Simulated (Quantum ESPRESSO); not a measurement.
# NaCrO2: Hubbard U from linear response

Wanted: U for Cr in NaCrO2 without fitting to experiment.

Method: functionals named at each step; plane waves, U on orthogonalised atomic orbitals unless named otherwise, collinear spin, no spin–orbit coupling, in Quantum ESPRESSO 7.5.

### 1. Set-up

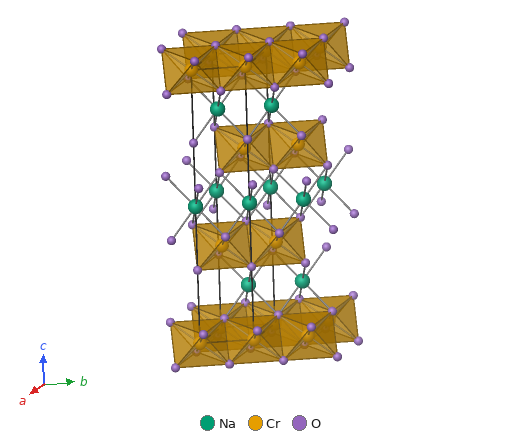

Start, viewed slightly off an axis; sodium teal, chromium orange, oxygen purple. 1×2×1 cells are drawn. This picture shows the conventional cell, with its axes. Some periodic images of atoms are drawn too.

As a file:

```cif
data_structure
_symmetry_space_group_name_H-M 'R-3m:H'
_symmetry_Int_Tables_number 166
_cell_length_a 2.9908
_cell_length_b 2.9908
_cell_length_c 15.7623
_cell_angle_alpha 90.000
_cell_angle_beta 90.000
_cell_angle_gamma 120.000
_cell_volume 122.10
loop_
_atom_site_label
_atom_site_type_symbol
_atom_site_symmetry_multiplicity
_atom_site_Wyckoff_symbol
_atom_site_fract_x
_atom_site_fract_y
_atom_site_fract_z
_atom_site_occupancy
Na1 Na 3 b 0.33333 0.66667 0.16667 1
Cr1 Cr 3 a 0.00000 0.00000 0.00000 1
O1 O 6 c 0.00000 0.00000 0.26720 1
```

The cell comes from a database of computed structures, and need not be the one that the compound takes in experiment.

### 2. The magnetic state

The response depends on the magnetic state, so a state is chosen first, with a typed U.

One start converged, under PBE with U = 3.32 eV on Cr d, ortho-atomic projectors, Quantum ESPRESSO with GBRV potentials.

pw.in

```
&control
  calculation = 'scf'
  prefix = 'pw'
  outdir = './tmp/'
  pseudo_dir = './pseudo/'
  verbosity = 'low'
/
&system
  ibrav = 0
  nat = 4
  ntyp = 3
  ecutwfc = 45
  ecutrho = 360
  nbnd = 28
  occupations = 'smearing'
  smearing = 'fd'
  degauss = 0.00367493
  nspin = 2
  starting_magnetization(1) = 0.2143
/
&electrons
  conv_thr = 1.0e-08
  electron_maxstep = 120
  mixing_beta = 0.3
  mixing_mode = 'plain'
/
ATOMIC_SPECIES
  Cr 51.9961 Cr.upf
  Na 22.9898 Na.upf
  O 15.9990 O.upf
CELL_PARAMETERS angstrom
  1.49540219 0.86337086 5.25411040
  -1.49540219 0.86337086 5.25411040
  0.00000000 -1.72674172 5.25411040
ATOMIC_POSITIONS crystal
  Cr 0.00000000 0.00000000 0.00000000
  Na 0.50000000 0.50000000 0.50000000
  O 0.26719628 0.26719628 0.26719628
  O 0.73280372 0.73280372 0.73280372
K_POINTS automatic
  8 8 8 0 0 0
HUBBARD {ortho-atomic}
U Cr-3d 3.32
```

On the command line:

```sh
$ OMP_NUM_THREADS=1 mpirun -n 4 pw.x -nk 4 -in pw.in > pw.out
```

The program printed:

```text
Program PWSCF v.7.5 starts
[...]
unit-cell volume          =     274.6644 (a.u.)^3
     number of atoms/cell      =            4
[...]
number of electrons       =        35.00
     number of Kohn-Sham states=           28
     kinetic-energy cutoff     =      45.0000  Ry
     charge density cutoff     =     360.0000  Ry
     scf convergence threshold =      1.0E-08
[...]
Exchange-correlation= SLA  PW   PBE  PBE
[...]
Hubbard projectors: ortho-atomic
     Hubbard parameters of DFT+U (Dudarev formulation) in eV:
[...]
atomic species   magnetization
[...]
12 Sym. Ops., with inversion, found
[...]
number of k points=    65  Fermi-Dirac smearing, width (Ry)=  0.0037
[...]
Number of occupied Hubbard levels =    3.4000
     Atomic wfc used for Hubbard projectors are orthogonalized
[...]
iteration #  1     ecut=    45.00 Ry     beta= 0.30
[...]
Number of occupied Hubbard levels =    3.7907
[...]
total energy              =    -335.45308733 Ry
     estimated scf accuracy    <       0.93887660 Ry
     total magnetization       =     3.00 Bohr mag/cell
     absolute magnetization    =     3.20 Bohr mag/cell
     iteration #  2     ecut=    45.00 Ry     beta= 0.30
[...]
total energy              =    -335.56547409 Ry
     estimated scf accuracy    <       0.13177714 Ry
[...]
atom   3 (R=0.150)  charge=  5.5829  magn= -0.0193
     atom   4 (R=0.150)  charge=  5.5829  magn= -0.0193
     End of self-consistent calculation
     =================== HUBBARD OCCUPATIONS ===================
     ------------------------ ATOM    1 ------------------------
     Tr[ns(  1)] (up, down, total) =   3.59427  0.56412  4.15839
     Atomic magnetic moment for atom   1 =   3.03015
     SPIN  1
     eigenvalues:
       0.308  0.308  0.992  0.993  0.993
     eigenvectors (columns):
       0.000  0.000  1.000  0.000 -0.000
      -0.783 -0.065  0.000  0.488  0.380
[...]
occupation matrix ns (before diag.):
[...]
SPIN  2
     eigenvalues:
[...]
eigenvectors (columns):
[...]
occupation matrix ns (before diag.):
[...]
-0.000  0.000 -0.068  0.115  0.000
      -0.000 -0.068 -0.000  0.000  0.115
     Number of occupied Hubbard levels =    4.1584
     Number of k-points >= 100: set verbosity='high' to print the bands.
     the Fermi energy is    10.6735 ev
!    total energy              =    -335.58318098 Ry
     estimated scf accuracy    <          4.8E-09 Ry
     smearing contrib. (-TS)   =      -0.00000000 Ry
     internal energy E=F+TS    =    -335.58318098 Ry
     The total energy is F=E-TS. E is the sum of the following terms:
     one-electron contribution =    -164.05108166 Ry
     hartree contribution      =      99.23254113 Ry
     xc contribution           =     -51.77897645 Ry
     ewald contribution        =    -219.09862803 Ry
     Hubbard energy            =       0.11296403 Ry
     total magnetization       =     3.00 Bohr mag/cell
     absolute magnetization    =     3.16 Bohr mag/cell
     convergence has been achieved in  12 iterations
=------------------------------------------------------------------------------=
   JOB DONE.
=------------------------------------------------------------------------------=
```

Wall time 57 s (4 MPI ranks of Arm Neoverse V2, shared host); peak memory 0.52 GiB.

Spin moment in the sphere by atom:

| atom | spin moment in the sphere (μB) |
| --- | --- |
| Na1 | 0.00 |
| Cr2 | 2.52 |
| O3 | -0.02 |
| O4 | -0.02 |

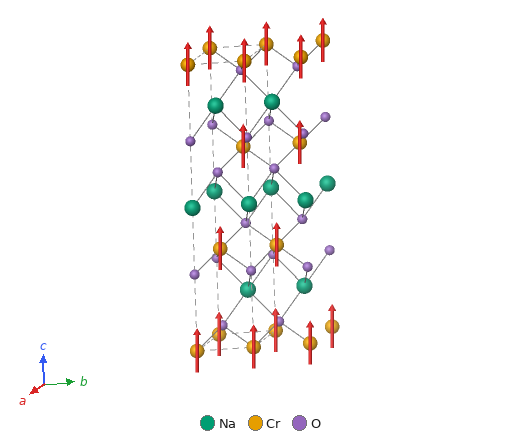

Spin moment in the sphere as arrows, the longest 2.52 μB. Up and down stand for the sign. Arrows give size and sign along the axis of quantisation, drawn up and down the page. Bonds to atoms that aren't drawn are left out. 1×2×1 conventional cells are drawn. Some periodic images of atoms are drawn too.

### 3. Reference state for the response (PBE, q = 0 alone, QE, GBRV)

The response needs a tightly converged ground state with the Hubbard machinery on and a vanishing or chosen U.

The potential files are GBRV's for PBE; pw.x takes the functional from them. The tables below number the atoms in the order of the source structure, while pw.in lists the atoms with a U first.

Changes to pw.in since step 2:

```diff
@@ -14,2 +14,3 @@
   nbnd = 28
+  force_symmorphic = .true.
   occupations = 'smearing'
@@ -18,6 +19,6 @@
   nspin = 2
-  starting_magnetization(1) = 0.2143
+  starting_magnetization(1) = 0.2000
 /
 &electrons
-  conv_thr = 1.0e-08
+  conv_thr = 1.0e-11
   electron_maxstep = 120
@@ -40,4 +41,4 @@
 K_POINTS automatic
-  8 8 8 0 0 0
+  7 7 7 0 0 0
 HUBBARD {ortho-atomic}
-U Cr-3d 3.32
+U Cr-3d 1e-08
```

The program printed:

```text
[banner, memory and clock lines left out]
Program PWSCF v.7.5 starts
[...]
unit-cell volume          =     274.6644 (a.u.)^3
     number of atoms/cell      =            4
[...]
number of electrons       =        35.00
     number of Kohn-Sham states=           28
     kinetic-energy cutoff     =      45.0000  Ry
     charge density cutoff     =     360.0000  Ry
     scf convergence threshold =      1.0E-11
[...]
Exchange-correlation= SLA  PW   PBE  PBE
[...]
Hubbard projectors: ortho-atomic
     Hubbard parameters of DFT+U (Dudarev formulation) in eV:
[...]
atomic species   magnetization
[...]
12 Sym. Ops., with inversion, found
[...]
number of k points=    44  Fermi-Dirac smearing, width (Ry)=  0.0037
[...]
Number of occupied Hubbard levels =    3.4000
     Atomic wfc used for Hubbard projectors are orthogonalized
[...]
iteration #  1     ecut=    45.00 Ry     beta= 0.30
[...]
Number of occupied Hubbard levels =    3.8435
[...]
total energy              =    -335.57096273 Ry
     estimated scf accuracy    <       0.90627652 Ry
     total magnetization       =     3.00 Bohr mag/cell
     absolute magnetization    =     3.01 Bohr mag/cell
     iteration #  2     ecut=    45.00 Ry     beta= 0.30
[...]
total energy              =    -335.67101373 Ry
     estimated scf accuracy    <       0.19851613 Ry
[...]
k = 1.0567 0.6101-0.2506 (  1398 PWs)   bands (ev):
[...]
k = 1.0567 0.3050-0.2005 (  1409 PWs)   bands (ev):
[...]
k = 0.7925 0.4576-0.1504 (  1404 PWs)   bands (ev):
[...]
k =-0.0000-0.3050 0.3509 (  1396 PWs)   bands (ev):
[...]
k =-0.2642-0.1525 0.4010 (  1394 PWs)   bands (ev):
[...]
k =-0.2642 1.6777 0.1002 (  1401 PWs)   bands (ev):
[...]
k =-0.2642 1.3727 0.1504 (  1406 PWs)   bands (ev):
[...]
k = 1.3209 0.7626-0.2005 (  1391 PWs)   bands (ev):
[...]
k = 0.0000-0.0000 0.4511 (  1378 PWs)   bands (ev):
[...]
26.6797  27.1044  27.1044  29.7388
          k = 0.0000 1.8302 0.1504 (  1397 PWs)   bands (ev):
[...]
-8.5237  -7.6584   5.1922   5.2968   5.9756   7.2770   7.3725   7.8056
    12.4631  12.8144  13.3050  13.9600  14.5882  16.5270  17.9123  20.7150
    24.5537  26.9333  27.5291  27.9826
     the Fermi energy is    11.2807 ev
!    total energy              =    -335.70197135 Ry
     estimated scf accuracy    <          6.8E-12 Ry
     smearing contrib. (-TS)   =      -0.00000001 Ry
     internal energy E=F+TS    =    -335.70197135 Ry
     The total energy is F=E-TS. E is the sum of the following terms:
     one-electron contribution =    -164.25262417 Ry
     hartree contribution      =      99.41025628 Ry
     xc contribution           =     -51.76097543 Ry
     ewald contribution        =    -219.09862803 Ry
     Hubbard energy            =       0.00000000 Ry
     total magnetization       =     3.00 Bohr mag/cell
     absolute magnetization    =     3.06 Bohr mag/cell
     convergence has been achieved in  15 iterations
```

Run time: 48 s. Hardware: 4 MPI ranks; peak memory 0.49 GiB.

Numbers from this step:

```
magnetization  : 3 μB
final state    : ferromagnetic
largest moment : 2.44 μB
```

### 4. Reference state for the response, fixed occupations (PBE, q = 0 alone, QE, GBRV)

hp.x divides by the density of states at the Fermi energy when occupations are smeared, so a state with whole occupations is run again with fixed ones.

Changes to pw.in since step 3:

```diff
@@ -15,7 +15,5 @@
   force_symmorphic = .true.
-  occupations = 'smearing'
-  smearing = 'fd'
-  degauss = 0.00367493
+  occupations = 'fixed'
+  tot_magnetization = 3
   nspin = 2
-  starting_magnetization(1) = 0.2000
 /
@@ -26,2 +24,4 @@
   mixing_mode = 'plain'
+  startingpot = 'file'
+  startingwfc = 'file'
 /
```

The program printed:

```text
[banner, memory and clock lines left out]
Program PWSCF v.7.5 starts
[...]
unit-cell volume          =     274.6644 (a.u.)^3
     number of atoms/cell      =            4
[...]
number of electrons       =        35.00 (up:  19.00, down:  16.00)
     number of Kohn-Sham states=           28
     kinetic-energy cutoff     =      45.0000  Ry
     charge density cutoff     =     360.0000  Ry
     scf convergence threshold =      1.0E-11
[...]
Exchange-correlation= SLA  PW   PBE  PBE
[...]
Hubbard projectors: ortho-atomic
     Hubbard parameters of DFT+U (Dudarev formulation) in eV:
[...]
atomic species   magnetization
[...]
12 Sym. Ops., with inversion, found
[...]
number of k points=    44
[...]
Number of occupied Hubbard levels =    4.2568
     Atomic wfc used for Hubbard projectors are orthogonalized
[...]
iteration #  1     ecut=    45.00 Ry     beta= 0.30
[...]
Number of occupied Hubbard levels =    4.2568
[...]
Magnetic moment per site  (integrated on atomic sphere of radius R)
     atom   1 (R=0.150)  charge= 11.0168  magn=  2.4399
     atom   2 (R=0.175)  charge=  8.0014  magn=  0.0000
     atom   3 (R=0.150)  charge=  5.5630  magn=  0.0183
     atom   4 (R=0.150)  charge=  5.5630  magn=  0.0183
     End of self-consistent calculation
     =================== HUBBARD OCCUPATIONS ===================
     ------------------------ ATOM    1 ------------------------
[...]
[... cut ...]
[...]
k = 0.0000-0.9151 0.1504 (  1395 PWs)   bands (ev):
[...]
k =-0.0000 1.2202-0.0501 (  1394 PWs)   bands (ev):
[...]
k =-0.2642 1.3727-0.0000 (  1401 PWs)   bands (ev):
[...]
k = 0.7925 0.4576-0.1504 (  1404 PWs)   bands (ev):
[...]
k =-0.0000-0.3050 0.3509 (  1396 PWs)   bands (ev):
[...]
k =-0.2642-0.1525 0.4010 (  1394 PWs)   bands (ev):
[...]
k =-0.2642 1.6777 0.1002 (  1401 PWs)   bands (ev):
[...]
k =-0.2642 1.3727 0.1504 (  1406 PWs)   bands (ev):
[...]
k = 1.3209 0.7626-0.2005 (  1391 PWs)   bands (ev):
[...]
k = 0.0000-0.0000 0.4511 (  1378 PWs)   bands (ev):
[...]
26.6797  27.1044  27.1044  29.7388
          k = 0.0000 1.8302 0.1504 (  1397 PWs)   bands (ev):
[...]
-8.5237  -7.6584   5.1922   5.2968   5.9756   7.2770   7.3725   7.8056
    12.4631  12.8144  13.3050  13.9600  14.5882  16.5270  17.9123  20.7150
    24.5537  26.9333  27.5291  27.9826
     highest occupied, lowest unoccupied level (ev):    10.5402   11.9542
!    total energy              =    -335.70197135 Ry
     estimated scf accuracy    <          4.0E-12 Ry
     The total energy is the sum of the following terms:
     one-electron contribution =    -164.25263877 Ry
     hartree contribution      =      99.41027285 Ry
     xc contribution           =     -51.76097741 Ry
     ewald contribution        =    -219.09862803 Ry
     Hubbard energy            =       0.00000000 Ry
     total magnetization       =     3.00 Bohr mag/cell
     absolute magnetization    =     3.06 Bohr mag/cell
     convergence has been achieved in   1 iterations
```

It took 6.3 s on 4 MPI ranks; peak memory 0.53 GiB; 25 s of CPU time.

Read from the output:

```
magnetization  : 3 μB
final state    : ferromagnetic
largest moment : 2.44 μB
```

### 5. PBE, q = 0 alone, QE, GBRV

The cheapest recipe shifts the site in the one cell. hp.x does this by perturbation theory on a saved ground state with a vanishing U.

hp.in

```
&inputhp
  prefix = 'pw'
  outdir = './tmp/'
  nq1 = 1, nq2 = 1, nq3 = 1
  conv_thr_chi = 1.0e-06
  iverbosity = 2
/
```

On the command line:

```sh
$ OMP_NUM_THREADS=1 mpirun -n 4 hp.x -nk 4 -in hp.in > hp.out
```

The program printed:

```text
[banner, memory and clock lines left out]
Program HP v.7.5 starts
[...]
Calculation of Hubbard parameters using the HP code based on DFPT
[...]
Exchange-correlation= PBE
[...]
unit-cell volume          =      274.6644 (a.u.)^3
     number of atoms/cell      =             4
[...]
Input Hubbard parameters (in eV):
[...]
The grid of q-points ( 1, 1, 1)  (  1 q-points ) :
[...]
Calculation for q #   1 = (   0.0000000   0.0000000   0.0000000 )
[...]
G cutoff =  996.0516  (  31715 G-vectors)     FFT grid: ( 64, 64, 64)
     G cutoff =  498.0258  (  11131 G-vectors)  smooth grid: ( 45, 45, 45)
[...]
Atomic wfc used for the projector on the Hubbard manifold are orthogonalized
[...]
atom #  1   q point #   1   iter #   1
      chi:   1  -0.2426227642
[...]
atom #  1   q point #   1   iter #   2
      chi:   1  -0.0175063195   residue:    0.2251164447
[...]
atom #  1   q point #   1   iter #   3
      chi:   1  -0.1013328020   residue:    0.0838264825
[...]
atom #  1   q point #   1   iter #   4
      chi:   1  -0.0980529436   residue:    0.0032798584
[...]
atom #  1   q point #   1   iter #   5
      chi:   1  -0.0975214068   residue:    0.0005315369
[...]
atom #  1   q point #   1   iter #   6
      chi:   1  -0.0975781443   residue:    0.0000567375
[...]
chi:   1  -0.0976741827   residue:    0.0000960385
[...]
atom #  1   q point #   1   iter #  11
      chi:   1  -0.0977065222   residue:    0.0000010037
[...]
atom #  1   q point #   1   iter #  12
      chi:   1  -0.0977047302   residue:    0.0000017920
[...]
atom #  1   q point #   1   iter #  13
      chi:   1  -0.0977054514   residue:    0.0000007212
[...]
CONVERGENCE HAS BEEN REACHED
[...]
q #   1 =  0.000000000   0.000000000   0.000000000
     Post-processing calculation of Hubbard parameters ...
[...]
```

Run time: 3.1 min. Hardware: 4 MPI ranks; peak memory 0.9 GiB; 12 min of CPU time.

The response of each shell:

| site | electrons | χ₀ (1/eV) | χ (1/eV) | U (eV) |
| --- | --- | --- | --- | --- |
| Cr (site 1 of hp.x) | 4.257 | -0.2426 | -0.09771 | 6.11 |

For Cr the on-site elements alone give 1/χ₀ − 1/χ = 6.11 eV, and the program reports 6.11 eV from the full matrices.

Hubbard_parameters.dat:

```text
=-------------------------------------------------------------------------------=

                                 Hubbard U parameters:

       site n.  type  label  spin  new_type  new_label  manifold  Hubbard U (eV)
         1        1   Cr       1      1         Cr         3d       6.1132

  =-------------------------------------------------------------------------------=

          chi0 matrix :
   -0.242623

          chi matrix :
   -0.097705

        chi0^{-1} matrix :
   -4.121625

        chi^{-1} matrix :
  -10.234843

         Hubbard matrix :
    6.113219
```

U on Cr is 6.11 eV. All images of the site are shifted together here, so the value is not converged.

The response is measured on a state that is ferromagnetic, 2.4 μB.

### 6. SCF at the computed U (PBE+U (6.11 eV, computed), QE, GBRV)

A last run at the computed value shows what it does to the state.

Changes to pw.in since step 4:

```diff
@@ -14,9 +14,10 @@
   nbnd = 28
-  force_symmorphic = .true.
-  occupations = 'fixed'
-  tot_magnetization = 3
+  occupations = 'smearing'
+  smearing = 'fd'
+  degauss = 0.00367493
   nspin = 2
+  starting_magnetization(1) = 0.2000
 /
 &electrons
-  conv_thr = 1.0e-11
+  conv_thr = 1.0e-08
   electron_maxstep = 120
@@ -24,4 +25,2 @@
   mixing_mode = 'plain'
-  startingpot = 'file'
-  startingwfc = 'file'
 /
@@ -43,2 +42,2 @@
 HUBBARD {ortho-atomic}
-U Cr-3d 1e-08
+U Cr-3d 6.11
```

On the command line:

```sh
$ OMP_NUM_THREADS=1 mpirun -n 4 pw.x -nk 4 -in pw.in > pw.out
```

The program printed:

```text
[banner, memory and clock lines left out]
Program PWSCF v.7.5 starts
[...]
unit-cell volume          =     274.6644 (a.u.)^3
     number of atoms/cell      =            4
[...]
number of electrons       =        35.00
     number of Kohn-Sham states=           28
     kinetic-energy cutoff     =      45.0000  Ry
     charge density cutoff     =     360.0000  Ry
[...]
The total energy is F=E-TS. E is the sum of the following terms:
     one-electron contribution =    -163.85626346 Ry
     hartree contribution      =      99.05773464 Ry
     xc contribution           =     -51.78721608 Ry
     ewald contribution        =    -219.09862803 Ry
     Hubbard energy            =       0.19255138 Ry
     total magnetization       =     3.00 Bohr mag/cell
     absolute magnetization    =     3.25 Bohr mag/cell
     convergence has been achieved in  13 iterations
[key lines of the parts left out:]
!    total energy              =    -335.49182156 Ry
the Fermi energy is    11.1858 ev
```

The job ended after 41 s (4 MPI ranks; peak memory 0.62 GiB).

Read from the output:

```
magnetization  : 3 μB
final state    : ferromagnetic
largest moment : 2.577 μB
```

### 7. Reference state for the response (PBE, q-mesh 2×2×2, QE, GBRV)

The response needs a tightly converged ground state with the Hubbard machinery on and a vanishing or chosen U.

Changes to pw.in since step 6:

```diff
@@ -14,2 +14,3 @@
   nbnd = 28
+  force_symmorphic = .true.
   occupations = 'smearing'
@@ -21,3 +22,3 @@
 &electrons
-  conv_thr = 1.0e-08
+  conv_thr = 1.0e-11
   electron_maxstep = 120
@@ -40,4 +41,4 @@
 K_POINTS automatic
-  7 7 7 0 0 0
+  8 8 8 0 0 0
 HUBBARD {ortho-atomic}
-U Cr-3d 6.11
+U Cr-3d 1e-08
```

The program printed:

```text
[banner, memory and clock lines left out]
Program PWSCF v.7.5 starts
[...]
unit-cell volume          =     274.6644 (a.u.)^3
     number of atoms/cell      =            4
[...]
number of electrons       =        35.00
     number of Kohn-Sham states=           28
     kinetic-energy cutoff     =      45.0000  Ry
     charge density cutoff     =     360.0000  Ry
[...]
The total energy is F=E-TS. E is the sum of the following terms:
     one-electron contribution =    -164.25261754 Ry
     hartree contribution      =      99.41023162 Ry
     xc contribution           =     -51.76096064 Ry
     ewald contribution        =    -219.09862803 Ry
     Hubbard energy            =       0.00000000 Ry
     total magnetization       =     3.00 Bohr mag/cell
     absolute magnetization    =     3.06 Bohr mag/cell
     convergence has been achieved in  15 iterations
[key lines of the parts left out:]
!    total energy              =    -335.70197459 Ry
the Fermi energy is    11.2799 ev
```

Run time: 72 s. Hardware: 4 MPI ranks; peak memory 0.66 GiB.

Numbers from this step:

```
magnetization  : 3 μB
final state    : ferromagnetic
largest moment : 2.44 μB
```

[end of part 1 of 2]

[Logs and program files are shortened in this print: banners, set-up blocks, solver, clock and traceback lines can be left out without a mark of their own.]

[Logs are printed without paths, hosts, clocks, repeated set-up lines and the standing remarks that a program may print on its own settings, such as how far it seeks lower states.]

[Hosts, paths, dates, database ids (printed as entryN), source tags and the programs' standing remarks are cut or masked in the printed files.]

[Where a cell is said to come from a database of computed structures, the database is the Materials Project.]
